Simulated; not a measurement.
## Single-point calculation of InAg₃

System: InAg₃ (4 atoms in the cell).
Method: DFT PBEsol, spin-orbit coupling, plane waves, PAW.

The structure derives from an entry of the Crystallography Open Database. It belongs to a series of runs on one base structure; here: volume × 0.96, atoms carried along. Figures and captions count atoms from 1; the log counts them from 0 in places.

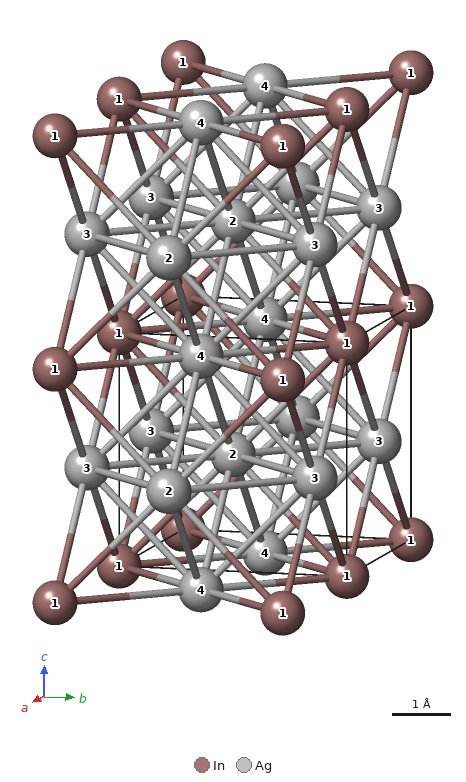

**Figure 1.** The structure as given in the input (ball-and-stick view of the cell of the calculation, repeated 2 × 1 × 2, seen slightly off an axis; atoms are numbered from 1 in the order of the input). Near neighbours in the crystal (not all of them lie inside the picture): In has 12 Ag at 2.89 Å; Ag has 8 Ag at 2.89 Å and 4 In at 2.89 Å.

### The input
```yaml
crystal:
  lattice:
    - [4.08799279, 0.0, 0.0]
    - [0.0, 4.08799279, 0.0]
    - [0.0, 0.0, 4.08799279]
  atoms:
    - { symbol: In, position: [0.0, 0.0, 0.0] }
    - { symbol: Ag, position: [0.0, 0.5, 0.5] }
    - { symbol: Ag, position: [0.5, 0.0, 0.5] }
    - { symbol: Ag, position: [0.5, 0.5, 0.0] }
basis:
  ecutwfc: 420
  ecutrho_ratio: 4
kpoints:
  mp_grid: { grid: [4, 4, 4] }
hamiltonian:
  xc: pbesol
scf:
  occupations: { method: gaussian, width: 0.05 }
output:
  forces: true
  stress: true
  eigenvalues: true
  populations: true
  topological_invariants: true
magnetization:
  noncollinear: true
  spin_orbit: true
```

Command:
```bash
dft run input.yaml --threads 8 --pin off --max-ram 15360MiB --backend cpu --events-out ev --progress --plain --runs-dir out
```

### What the program printed
```
band count auto-derived: 106 (N_el = 70.0; filled up to band 70; 84 without output.topological_invariants, output.pair_interaction, output.eigenstates.de_dk, output.active_space.bands or, under a hybrid functional, output.transmission)
Engine: dft, aarch64-unknown-linux-gnu
Pseudopotentials: kind: paw_fr
Pseudopotential: In, paw_fr, valence charge 13, recommended cutoff 420 eV (normal), In.paw#standard-fr
Pseudopotential: Ag, paw_fr, valence charge 19, recommended cutoff 420 eV (normal), Ag.paw#standard-fr
Functional definition: PBEsol
  exchange = pbesol_x
  correlation = pbesol_c
non-collinear run that drives no moment, with spin-orbit: no starting moment large enough to seed its density (crystal.atoms[].spin), no starting occupations that ask for one, no magnetisation constraint and no magnetic field, so the semilocal B_xc is pinned to zero
Crystal: 4 atoms, lattice volume = 68.317 Å³
Basis set: ecut = 420 eV, 1357 PW (Γ), exchange–correlation on 60×60×60 points (8 copies of the dense FFT grid, shifted against one another)
Bands: 106, of which v1, the nominal top of the filled ones, is band 70 counted from 1 (69 counted from 0)
Symmetry: 48 space group operations + 48 with time reversal
Magnetic group: BNS 221.93 (UNI 1595), of the structure as read, at distance tolerance 4.1e-5 Å
k-points: 10 of 64
Projection manifold: j_resolved (fully-relativistic pseudo-atomic orbitals)
Non-local potential: In, projectors of the file, l = 0: 2, l = 1: 4, l = 2: 4, l = 3: 4
Non-local potential: Ag, projectors of the file, l = 0: 3, l = 1: 4, l = 2: 4, l = 3: 2
PAW form: soft (Blöchl's): semilocal exchange-correlation on the pseudo side does not see the compensation charge
PAW frozen core: In, regenerated for the run's functional, and the local potential with it (the file was generated under x = pbe(κ = 0.804, μ = 0.2195149727645171), c = pbe(β = 0.06672455060314922))
PAW frozen core: Ag, regenerated for the run's functional, and the local potential with it (the file was generated under x = pbe(κ = 0.804, μ = 0.2195149727645171), c = pbe(β = 0.06672455060314922))
PAW one-centre angular grid: In, 590 points (default); XC on 64 Gauss nodes
PAW one-centre angular grid: Ag, 590 points (default); XC on 96 Gauss nodes
Initial density: superposition of atomic densities (chi_scale 0.1, normalization cell, long waves kept (reshape's long-wave potential 0.00 eV rms))
Initial wavefunctions: pseudopotential atomic-orbital guess
Functional: x = pbesol(κ = 0.804, μ = 0.12345679012345678), c = pbesol(β = 0.046)
SCF iter   1: F=—  HF=-28102.914845 eV  |F-HF|=—  |Δ(HF+E_count)|=         —  Δρ=9.12e-2  dr2=6.54e0  dr2_m=0.00e0 (ungated)  ethr=3.10e-3  |M|=0.00e0 ∫|m|=0.00e0 μB  |m|>n=0.0e0 m-floor=0.0e0 τ_xc=0.0e0  β_m=0.30  ⟨swp⟩=6.1  Hψ=2335  notcnv=0  defer=144
preconditioner: auto → Resta (q_TF=auto, 2.739 Å⁻¹)  ε∞=4.0  [insulator: Δε(μ)=0.160 eV  Ē_g=17.486 eV  σ=0.050 eV  W_gap=0.92  n_scr=26 (ndim 8)  ℏωp=30.5 eV  f_vac=0.000  D(μ)=1.63/eV (n_scr^D=6)  ε∞_Penn≈4.0]
spin=Noncollinear: Resta preconditioning applied to the charge; magnetization (m_x, m_y, m_z) channels mix plain (no charge-response kernel on spin).
SCF iter   2: F=—  HF=-28101.543049 eV  |F-HF|=—  |Δ(HF+E_count)|=    1.37e0  Δρ=4.08e-2  dr2=1.38e0  dr2_m=0.00e0 (ungated)  ethr=3.10e-3  |M|=0.00e0 ∫|m|=0.00e0 μB  |m|>n=0.0e0 m-floor=0.0e0 τ_xc=0.0e0  β_m=0.42  ⟨swp⟩=2.1  Hψ=770  notcnv=0  defer=292
SCF iter   3: F=—  HF=-28101.174227 eV  |F-HF|=—  |Δ(HF+E_count)|=   3.69e-1  Δρ=1.40e-2  dr2=7.31e-2  dr2_m=0.00e0 (ungated)  ethr=1.97e-3  |M|=0.00e0 ∫|m|=0.00e0 μB  |m|>n=0.0e0 m-floor=0.0e0 τ_xc=0.0e0  β_m=0.67  ⟨swp⟩=2.5  Hψ=694  notcnv=0  defer=292
SCF iter   4: F=—  HF=-28101.152939 eV  |F-HF|=—  |Δ(HF+E_count)|=   2.13e-2  Δρ=1.43e-3  dr2=1.07e-3  dr2_m=0.00e0 (ungated)  ethr=1.04e-4  |M|=0.00e0 ∫|m|=0.00e0 μB  |m|>n=0.0e0 m-floor=0.0e0 τ_xc=0.0e0  β_m=0.72  ⟨swp⟩=2.8  Hψ=919  notcnv=0  defer=292
SCF iter   5: F=—  HF=-28101.152962 eV  |F-HF|=—  |Δ(HF+E_count)|=   2.39e-5  Δρ=6.03e-4  dr2=1.56e-4  dr2_m=0.00e0 (ungated)  ethr=1.53e-6  |M|=0.00e0 ∫|m|=0.00e0 μB  |m|>n=0.0e0 m-floor=0.0e0 τ_xc=0.0e0  β_m=0.84  ⟨swp⟩=2.0  Hψ=597  notcnv=0  defer=292
SCF iter   6: F=—  HF=-28101.152964 eV  |F-HF|=—  |Δ(HF+E_count)|=   1.17e-6  Δρ=7.38e-5  dr2=3.52e-6  dr2_m=0.00e0 (ungated)  ethr=2.22e-7  |M|=0.00e0 ∫|m|=0.00e0 μB  |m|>n=0.0e0 m-floor=0.0e0 τ_xc=0.0e0  β_m=0.92  ⟨swp⟩=2.1  Hψ=565  notcnv=0  defer=292
SCF iter   7: F=—  HF=-28101.152958 eV  |F-HF|=—  |Δ(HF+E_count)|=   5.54e-6  Δρ=2.32e-5  dr2=2.97e-7  dr2_m=0.00e0 (ungated)  ethr=5.02e-9  |M|=0.00e0 ∫|m|=0.00e0 μB  |m|>n=0.0e0 m-floor=0.0e0 τ_xc=0.0e0  β_m=0.96  ⟨swp⟩=2.0  Hψ=481  notcnv=0  defer=292
SCF iter   8: F=-28101.152958 eV  HF=-28101.152958 eV  |F-HF|=3.27e-9  |Δ(HF+E_count)|=   4.59e-8  Δρ=3.58e-6  dr2=7.44e-9  dr2_m=0.00e0 (ungated)  ethr=1.43e-10  |M|=0.00e0 ∫|m|=0.00e0 μB  |m|>n=0.0e0 m-floor=0.0e0 τ_xc=0.0e0  ⟨swp⟩=11.1  Hψ=2764  notcnv=0
Converged-ψ floor refinement (derivative, response, wavefunction or occupation consumer): ⟨swp⟩=7.6  Hψ=4395  notcnv=0
SCF 1 converged in 8 iterations: F = -28101.152958 eV  dr2 = 7.44e-9
  greatest PAW one-centre occupation: 1.001 electrons in one spin orbital (limit 2), on the Ag atom at site 1 (counted from 0), in its partial waves of l = 0
NSCF: frozen V_eff on 4 k-points
SCF converged after 8 iterations
Magnetization: |M| = 0.0000 μB,  M = (+0.0000, +0.0000, +0.0000) μB
Absolute magnetization: 0.0000 μB (∫|m|)
  site 0: m = (+0.0000, +0.0000, +0.0000) μB, |m| = 0.0000 μB  (R = 1.19 Å)
  site 1: m = (+0.0000, +0.0000, +0.0000) μB, |m| = 0.0000 μB  (R = 1.19 Å)
  site 2: m = (+0.0000, +0.0000, +0.0000) μB, |m| = 0.0000 μB  (R = 1.19 Å)
  site 3: m = (+0.0000, +0.0000, +0.0000) μB, |m| = 0.0000 μB  (R = 1.19 Å)
Free energy (F): -28101.152958 eV
Harris-Foulkes:  -28101.152958 eV  (|F-HF|=3.27e-9)
Internal energy: -28101.144384 eV  (E = F + TS)
E sigma→0 (E₀):  -28101.148671 eV
Entropy (-TS):   -0.008574 eV (-2.144 meV/atom)
Fermi energy:    17.626222 eV
--- Per-component energies (eV) ---
  E_band       = -661.321222
  E_kinetic    = 1828.980766
  E_local      = -7602.782396  (includes V_loc(G=0)·N_el)
  E_nonlocal   = 609.723870
  E_hartree    = 3421.149804
  E_xc         = -767.387046
  E_vxc        = -806.830824  (∫ρ·V_xc dr)
  E_paw        = -15593.052413  (= ΣΔE_a)
  E_vpaw       = -1532.705509  (= ΣTr[D̂ρ^β])
  E_aug_tail   = 0.000940  (compensation charges beyond the density's cutoff)
  E_ewald      = -9998.991600
  E_core_change = 1.213692  (= ΣΔE_core)
  E_smearing   = -0.008574  (= −TS)
  E_closure    = -0.000000  (closes the sum)
  Σ components = -28101.152958   (vs F -28101.152958, Δ=0.00e0)
--- Forces (eV/Å), atoms counted from 1 ---
  atom   1  In    -0.00000000     0.00000000     0.00000000
  atom   2  Ag     0.00000000     0.00000000     0.00000000
  atom   3  Ag     0.00000000    -0.00000000    -0.00000000
  atom   4  Ag     0.00000000     0.00000000    -0.00000000
  max |Σ_I F_I| component: 9.56e-29 eV/Å
--- Stress (GPa, compression-positive) ---
        4.418515       0.000000       0.000000
        0.000000       4.418515       0.000000
        0.000000       0.000000       4.418515
  P = ⅓ Tr σ = 4.4185 GPa (44.185 kbar)
--- Band table (eV; the first three rows and the last of 10) ---
  k-point 0: bands = ["-74.9368", "-74.9368", "-74.9197", "-74.9197", "-74.9197", "-74.9197", "-42.0093", "-42.0093", "-42.0093", "-42.0093", "-41.9539", "-41.9539", "-36.9079", "-36.9079", "-36.9027", "-36.9027", "-36.9027", "-36.9027", "-36.8719", "-36.8719", "-36.7983", "-36.7983", "-36.7983", "-36.7983", "2.2993", "2.2993", "2.2993", "2.2993", "3.1260", "3.1260", "3.1260", "3.1260", "3.1537", "3.1537", "7.7274", "7.7274", "10.4074", "10.4074", "11.1398", "11.1398", "11.1398", "11.1398", "11.1500", "11.1500", "11.4049", "11.4049", "11.4049", "11.4049", "12.8204", "12.8204", "12.8204", "12.8204", "13.0005", "13.0005", "13.5480", "13.5480", "13.5480", "13.5480", "13.9633", "13.9633", "14.0850", "14.0850", "14.3109", "14.3109", "14.3109", "14.3109", "17.0265", "17.0265", "17.1930", "17.1930", "17.1930", "17.1930", "20.8948", "20.8948", "22.5215", "22.5215", "22.5215", "22.5215", "25.6172", "25.6172", "25.8182", "25.8182", "25.8182", "25.8182", "26.8997", "26.8997", "26.8997", "26.8997", "27.1716", "27.1716", "32.0490", "32.0490", "32.2537", "32.2537", "32.2612", "32.2612", "32.2612", "32.2612", "32.3092", "32.3092", "33.1035", "33.1035", "33.1035", "33.1035", "35.1660", "35.1660"]
  k-point 1: bands = ["-74.9347", "-74.9347", "-74.9219", "-74.9219", "-74.9197", "-74.9197", "-42.0093", "-42.0093", "-42.0023", "-42.0023", "-41.9611", "-41.9611", "-36.9045", "-36.9045", "-36.8961", "-36.8961", "-36.8911", "-36.8911", "-36.8741", "-36.8741", "-36.8144", "-36.8144", "-36.8033", "-36.8033", "2.3095", "2.3095", "2.3251", "2.3251", "3.1398", "3.1398", "3.1648", "3.1648", "3.1661", "3.1661", "8.3359", "8.3359", "10.7156", "10.7156", "11.2078", "11.2078", "11.2242", "11.2242", "11.3038", "11.3038", "11.3607", "11.3607", "11.6911", "11.6911", "12.5110", "12.5110", "12.6416", "12.6416", "12.8414", "12.8414", "13.2594", "13.2594", "13.4453", "13.4453", "13.4563", "13.4563", "13.6605", "13.6605", "13.7683", "13.7683", "14.2329", "14.2329", "14.6915", "14.6915", "18.5040", "18.5040", "18.6029", "18.6029", "21.2831", "21.2831", "22.6916", "22.6916", "24.3768", "24.3768", "24.4211", "24.4211", "24.6880", "24.6880", "25.2588", "25.2588", "25.8196", "25.8196", "27.2967", "27.2967", "27.7138", "27.7138", "31.6966", "31.6966", "32.6667", "32.6667", "32.6868", "32.6868", "33.3657", "33.3657", "33.7275", "33.7275", "33.8851", "33.8851", "34.4550", "34.4550", "34.5177", "34.5177"]
  k-point 2: bands = ["-74.9311", "-74.9311", "-74.9254", "-74.9254", "-74.9197", "-74.9197", "-42.0094", "-42.0094", "-41.9909", "-41.9909", "-41.9726", "-41.9726", "-36.9045", "-36.9045", "-36.8846", "-36.8846", "-36.8806", "-36.8806", "-36.8588", "-36.8588", "-36.8477", "-36.8477", "-36.8088", "-36.8088", "2.3197", "2.3197", "2.3503", "2.3503", "3.1531", "3.1531", "3.1791", "3.1791", "3.2045", "3.2045", "9.6034", "9.6034", "10.4136", "10.4136", "11.1783", "11.1783", "11.2807", "11.2807", "11.4995", "11.4995", "11.6830", "11.6830", "12.0732", "12.0732", "12.2222", "12.2222", "12.5457", "12.5457", "12.5588", "12.5588", "12.7769", "12.7769", "13.0329", "13.0329", "13.0559", "13.0559", "13.1232", "13.1232", "13.1661", "13.1661", "13.6228", "13.6228", "14.2281", "14.2281", "20.7237", "20.7237", "21.0732", "21.0732", "21.1502", "21.1502", "21.7160", "21.7160", "22.0467", "22.0467", "23.3781", "23.3781", "23.5356", "23.5356", "24.0011", "24.0011", "29.4990", "29.4990", "30.0319", "30.0319", "30.4337", "30.4337", "30.9276", "30.9276", "30.9542", "30.9542", "31.5406", "31.5406", "31.5618", "31.5618", "32.8743", "32.8743", "33.7153", "33.7153", "33.7494", "33.7494", "38.1367", "38.1367"]
  k-point 9: bands = ["-74.9254", "-74.9254", "-74.9254", "-74.9254", "-74.9254", "-74.9254", "-41.9918", "-41.9918", "-41.9918", "-41.9918", "-41.9911", "-41.9911", "-36.9338", "-36.9338", "-36.8993", "-36.8993", "-36.8690", "-36.8690", "-36.8690", "-36.8690", "-36.8073", "-36.8073", "-36.8073", "-36.8073", "2.3240", "2.3240", "2.3240", "2.3240", "3.1107", "3.1107", "3.2063", "3.2063", "3.2063", "3.2063", "9.4077", "9.4077", "11.0899", "11.0899", "11.0899", "11.0899", "11.1407", "11.1407", "11.9107", "11.9107", "11.9107", "11.9107", "12.2589", "12.2589", "12.8984", "12.8984", "13.0422", "13.0422", "13.0422", "13.0422", "13.1743", "13.1743", "13.1743", "13.1743", "13.8766", "13.8766", "14.0713", "14.0713", "14.0713", "14.0713", "14.9179", "14.9179", "15.0118", "15.0118", "15.0118", "15.0118", "16.4317", "16.4317", "17.3769", "17.3769", "19.5619", "19.5619", "19.6532", "19.6532", "19.6532", "19.6532", "30.9266", "30.9266", "31.1029", "31.1029", "31.1029", "31.1029", "31.6218", "31.6218", "32.1880", "32.1880", "32.4606", "32.4606", "32.4606", "32.4606", "33.5608", "33.5608", "33.8834", "33.8834", "33.8834", "33.8834", "34.5776", "34.5776", "34.5776", "34.5776", "36.2339", "36.2339"]
--- Löwdin populations: 4 sites ---
  site symbol       q [e]
     0     In     14.1008
     1     Ag     18.5099
     2     Ag     18.5099
     3     Ag     18.5099
  spilling = 0.005278 (of n_electrons = 70.000000)
--- Topological invariants of the lowest 70 bands, as many as the electrons (of this functional, at the state reached) ---
  no Z2 indices: the filled and the empty bands touch
  bands 70 and 71 are not found separated in these cells of the mesh, within one of each symmetry-equivalent set of those that the search began with, neighbours on one line: 3
    smallest gap kept 0 eV, known to 3.9e-4 eV, at k = (0.0000, 0.0000, 0.0000) in reciprocal vectors, cells: 3
  smallest direct gap kept (no minimum is searched for): 0 eV, known to 3.9e-4 eV, at k = (0.0000, 0.0000, 0.0000) in reciprocal vectors
  plane       ν
  k1 = 0      –   in a cell that reaches it, or an image of one, bands 70 and 71 touch: smallest gap kept 0 eV, known to 3.9e-4 eV, at k = (0.0000, 0.0000, 0.0000) in reciprocal vectors
  k1 = 1/2    –   in a cell that reaches it, or an image of one, bands 70 and 71 are not found separated: smallest gap kept 3.51e-4 eV, known to 5.8e-4 eV, at k = (0.1523, 0.5000, 0.4990) in reciprocal vectors
  k2 = 0      –   in a cell that reaches it, or an image of one, bands 70 and 71 touch: smallest gap kept 0 eV, known to 3.9e-4 eV, at k = (0.0000, 0.0000, 0.0000) in reciprocal vectors
  k2 = 1/2    –   in a cell that reaches it, or an image of one, bands 70 and 71 are not found separated: smallest gap kept 3.51e-4 eV, known to 5.8e-4 eV, at k = (0.1523, 0.5000, 0.4990) in reciprocal vectors
  k3 = 0      –   in a cell that reaches it, or an image of one, bands 70 and 71 touch: smallest gap kept 0 eV, known to 3.9e-4 eV, at k = (0.0000, 0.0000, 0.0000) in reciprocal vectors
  k3 = 1/2    –   in a cell that reaches it, or an image of one, bands 70 and 71 are not found separated: smallest gap kept 3.51e-4 eV, known to 5.8e-4 eV, at k = (0.1523, 0.5000, 0.4990) in reciprocal vectors
```

### File populations.tsv
```
# site	symbol	l	j	q
# orbitals = lowdin
# n_electrons = 70.000000
# spilling = 0.005278
0	In	0_5S	0.5	1.376367
0	In	1_5P	0.5	0.923871
0	In	1_5P	1.5	1.813970
0	In	2_4D	1.5	3.995240
0	In	2_4D	2.5	5.991385
1	Ag	0_4S	0.5	1.980597
1	Ag	0_5S	0.5	0.732395
1	Ag	1_4P	0.5	1.998516
1	Ag	1_4P	1.5	3.996732
1	Ag	2_4D	1.5	3.931840
1	Ag	2_4D	2.5	5.869824
2	Ag	0_4S	0.5	1.980597
2	Ag	0_5S	0.5	0.732395
2	Ag	1_4P	0.5	1.998516
2	Ag	1_4P	1.5	3.996732
2	Ag	2_4D	1.5	3.931840
2	Ag	2_4D	2.5	5.869824
3	Ag	0_4S	0.5	1.980597
3	Ag	0_5S	0.5	0.732395
3	Ag	1_4P	0.5	1.998516
3	Ag	1_4P	1.5	3.996732
3	Ag	2_4D	1.5	3.931840
3	Ag	2_4D	2.5	5.869824
```

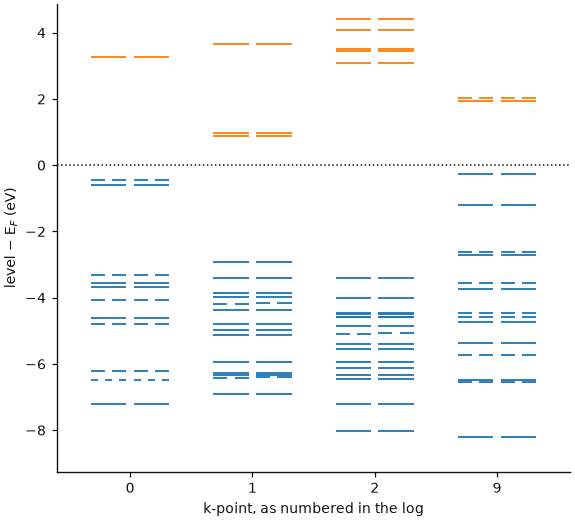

**Figure 2.** Kohn–Sham levels near the Fermi level (dotted) at the few k-points that the log prints; levels within 0.02 eV of each other stand side by side. The system is metallic on the full mesh.

### Results in brief

| quantity | value |
| --- | --- |
| outcome | converged |
| space group (tolerance 0.01 Å) | Pm-3m (221) |
| electrons treated | 70 |
| free energy | −28101.1530 eV |
| Fermi energy | 17.626 eV |
| gap on the k-point mesh | none (metallic) |
| net moment of the cell | 0.00 μB |
| integrated absolute moment | 0.00 μB |
| pressure | 4.42 GPa |
| largest force (length of the vector) | under 0.001 eV/Å |
| hardware | 8 threads of Arm Neoverse V1, 24 GiB of memory available, shared host |
| wall time | 3.6 min (CPU time 24 min) |
| peak memory | 2 GiB |
